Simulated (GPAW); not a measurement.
# TlBr with and without local fields

TlBr, cubic, space group Pm3̄m (No. 221), with a = 3.841 Å. The run used LDA in GPAW, with local fields in the random-phase approximation (RPA), on a mesh of 14 × 14 × 14 k-points, with Lorentzian lines of 0.20 eV full width, widened afterwards by a Gaussian of 0.28 eV to dampen the ripples of the k-mesh.

The dashed curve comes from the same bands and matrix elements, but takes the inner field as uniform.

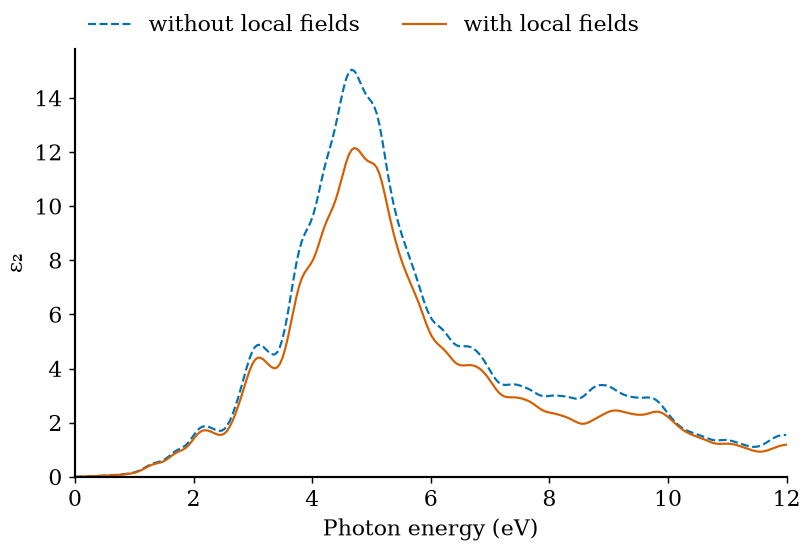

Local fields take the electrons' dielectric constant ε∞ from 7.85 to 6.90, a change of −12.2 %. Over the range shown they shrink the area under ε₂ by 16 %. The tallest peak of ε₂ stays near 4.7 eV while its height goes from 15.0 to 12.2.

Weak waves in the curves can still stem from the k-mesh. The attraction between electron and hole is left out; it would move strength to lower energies. Two errors of the gap work against each other: LDA as a rule makes it too small, and leaving out spin–orbit coupling, which is sizeable for Tl, as a rule makes it too large.

Unless a measurement is named, the values are calculated.

Wall times in the study that this comes from, which may hold more runs than are used here (GPAW, LDA, TlBr, 2 atoms, cutoff 450 eV), all on 1 thread of Intel Xeon at 2.60GHz (Ice Lake), shared host:

| run | k-mesh | local-field cutoff | wall time |
| --- | --- | --- | --- |
| SCF | 6×6×6 | – | 4 s |
| states at fixed density | 14×14×14 | – | 78 s |
| dielectric function | 14×14×14 | 60 eV | 12 s |

Each time is that of one step. Some steps read the files of earlier runs, which need not all be listed here.
